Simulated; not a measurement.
# Electronic density of states of BiTeBr

BiTeBr in the trigonal space group P3m1; a = 4.310 Å and c = 6.808 Å. Calculated with the LDA functional (a plane-wave cutoff of 420 eV and 6 × 6 × 4 k-points); the density of states was taken on 12 × 12 × 6 k-points. The curves are smoothed (Gaussian, σ = 0.1 eV). Zero is the top of the valence band.

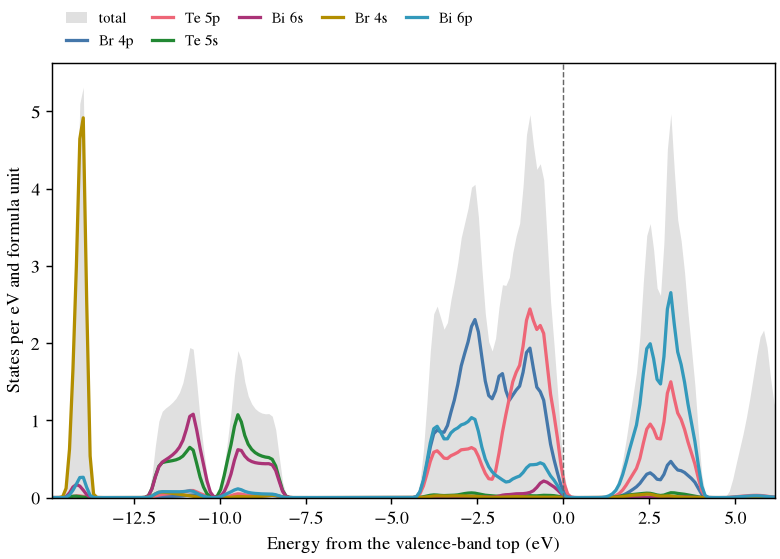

The uppermost 1 eV of the filled states is a mix of Te 5p (52 %), Br 4p (32 %) and Bi 6p (10 %). Above the gap of 1.2 eV, the first 1.5 eV of empty states are a mix of Bi 6p (58 %) and Te 5p (25 %). The filled states in the plot form four groups, at least 0.5 eV from each other: 12 electrons per formula unit between −4.1 and 0.0 eV (Br 4p and Te 5p lead), 2 electrons per formula unit between −9.9 and −8.3 eV (Te 5s leads), 2 electrons per formula unit between −11.9 and −10.4 eV (Bi 6s leads) and 2 electrons per formula unit between −14.3 and −14.0 eV (Br 4s leads). The highest peak of filled states in the plot, at about −14.0 eV, is nearly all Br 4s (91 %).

LDA as a rule gives too small a gap. Spin–orbit coupling is left out. It splits the 6p states of Bi by over 1 eV, which narrows such gaps, often by several tenths of an eV.

Cost of the run (SCF, fields at the nuclei and DOS, LDA, BiTeBr, 3 atoms, k-mesh 6×6×4, cutoff 420 eV, dense mesh 12×12×6): 20 s of wall time on 2 threads of Intel Xeon Platinum 8259CL at 2.50GHz (Skylake/Cascade Lake), shared host.
